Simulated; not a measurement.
# Charge states of Hf_B in BP

Hf on a B site (Hf_B) in BP (F4̄3m), in a supercell of 54 atoms, by r²SCAN. Formation energies are given with chemical potentials of the pure elements. For B that is the B-rich limit. Other conditions shift all charge states alike, by an amount that depends on the compounds of Hf too. The solid line is the lowest formation energy, dotted lines continue each charge state, and the slope is the charge.

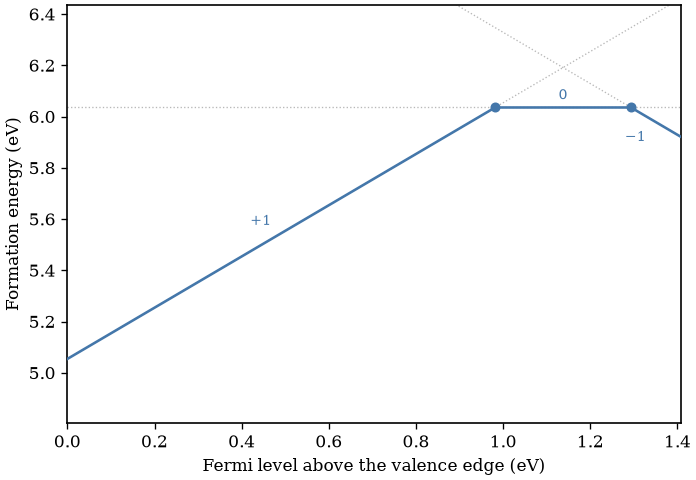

**Which charge state is the lowest with the Fermi level 0.8 eV above the valence edge, and what does the defect cost there?** +1, at 5.85 eV.

**Where is the level ε(+1/0)?** 0.98 eV above the valence edge, which is 0.43 eV below the conduction edge.

**Does it act as a donor or an acceptor when the Fermi level is in the middle of the gap?** As a donor: it is positively charged.

Levels within about 0.2 eV of a band edge can't be told from shallow ones in a cell of 54 atoms. Charge states from +1 to −1 were run. The corrections for finite cell size reach 0.80 eV. The gap is 1.41 eV in r²SCAN, as a rule still less than the measured one. The chemical potential of Hf is that of the pure element; where a compound with the host's elements holds it more firmly, the true limit is lower, which raises all these energies alike and leaves the levels alone.

Values given without a source come from calculations.

Measured cost of this study's runs, whether or not they are used above, all on 4 threads of Arm Neoverse N1, shared host:

| run | level | formula | atoms | charge | k-mesh | cutoff | runs | wall time |
| --- | --- | --- | --- | --- | --- | --- | --- | --- |
| relaxation of atoms | r2SCAN | HfB26P27 | 54 | -1 | 2×2×2 | 500 eV | 1 | 9 min |
| relaxation of atoms | r2SCAN, spin-polarised | HfB26P27 | 54 | 0 | 2×2×2 | 500 eV | 1 | 25 min |
| relaxation of atoms | r2SCAN | HfB26P27 | 54 | +1 | 2×2×2 | 500 eV | 1 | 6.6 min |
| relaxation of atoms | r2SCAN, spin-polarised | HfB26P27 | 54 | -1 | 2×2×2 | 500 eV | 1 | 16 min |
| relaxation of atoms | r2SCAN | BP | 2 | 0 | 6×6×6 | 500 eV | 1 | 1.9 s |
| SCF, from a saved state | r2SCAN | HfB26P27 | 54 | -1 | 2×2×2 | 500 eV | 1 | 50 s |
| SCF, from a saved state | r2SCAN, spin-polarised | HfB26P27 | 54 | 0 | 2×2×2 | 500 eV | 3 | 3.5 to 4.6 min each |
| SCF and fields at the nuclei, from a saved state | r2SCAN, spin-polarised | HfB26P27 | 54 | 0 | 2×2×2 | 500 eV | 1 | 97 s |
| SCF, from a saved state | r2SCAN | HfB26P27 | 54 | +1 | 2×2×2 | 500 eV | 1 | 53 s |
| SCF and fields at the nuclei, from a saved state | r2SCAN, spin-polarised | HfB26P27 | 54 | -1 | 2×2×2 | 500 eV | 1 | 1.8 min |
| SCF and bands | r2SCAN | BP | 2 | 0 | 6×6×6 | 500 eV | 1 | 3.1 s |
| place-levels (post-processing) | r2SCAN | HfB26P27 | 54 | 0 | – | – | 1 | 0.63 s |

Each time is that of one step. Some steps read the files of earlier runs, which need not all be listed here.
